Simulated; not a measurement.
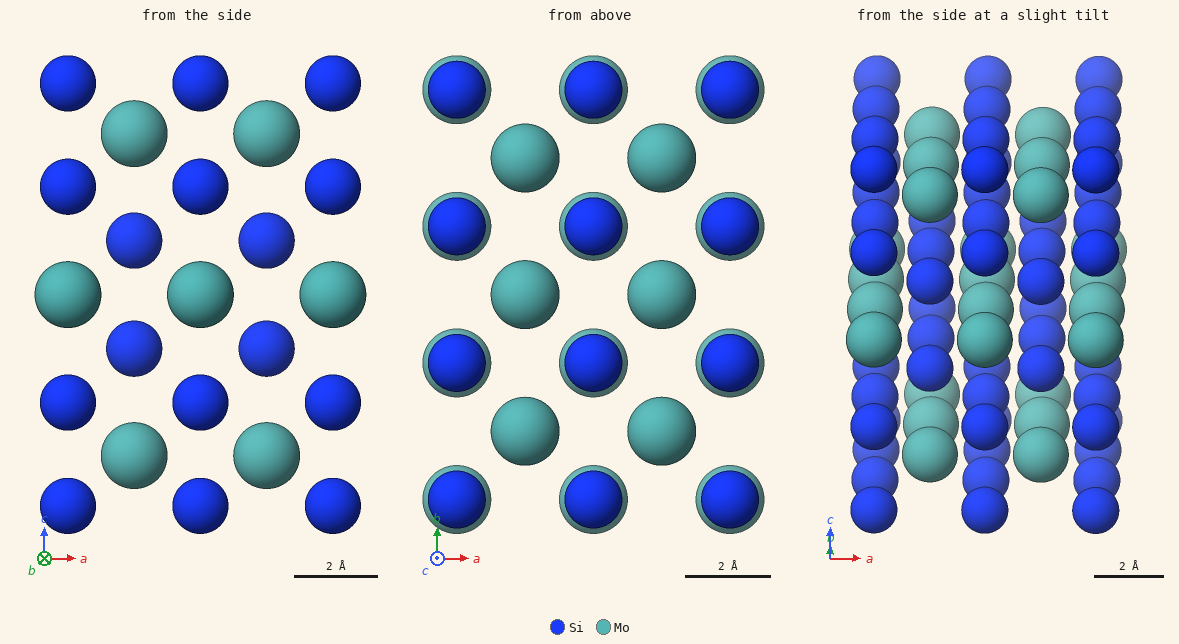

A spheres-only picture of a periodic slab, seen from the side, from above and from the side at a slight tilt. The surface normal points up in side views; the vacuum is left out. 2×3 cells are drawn in the plane, with atoms at the edges repeated.

The cell holds 6 Si, 3 Mo. The slab was cut from bulk Si2Mo (I4/mmm).

> Give the termination of both faces.

The top face ends in Si, the bottom face in Si. The two faces are alike.

> Read the thickness off the scale bar.

About 10 Å from the lowest to the highest atom.

> Give the sequence of planes from the top.

Nine planes: Si / Mo / Si / Si / Mo / Si / Si / Mo / Si.

> Which (hkl) is this?

(0 0 1).

The calculation used DFT PBE, scalar-relativistic, plane waves, PAW, with E_cut = 420 eV, an 11×11×1 mesh of k-points, Gaussian smearing of 0.1 eV, no spin polarisation.

> How much energy takes an electron from the Fermi level to the vacuum on each side?

4.45 eV on both faces.

It derives from a structure based on an entry of the Materials Project, from which, or from its relaxed cell, a slab was cut. The atoms were relaxed in a fixed cell with DFT PBE, scalar-relativistic, plane waves, PAW.

Run time: the PBE relaxation behind this (9 atoms in its input) needed 38 s on 4 threads of Arm Neoverse V2, with a peak memory of 0.7 GiB. Command: `dft run input.yaml --threads 4 --pin off --max-ram 8192MiB --backend cpu --events-out ev --progress --plain --runs-dir out`. The host was shared, so the time is rough. The program was a development build.
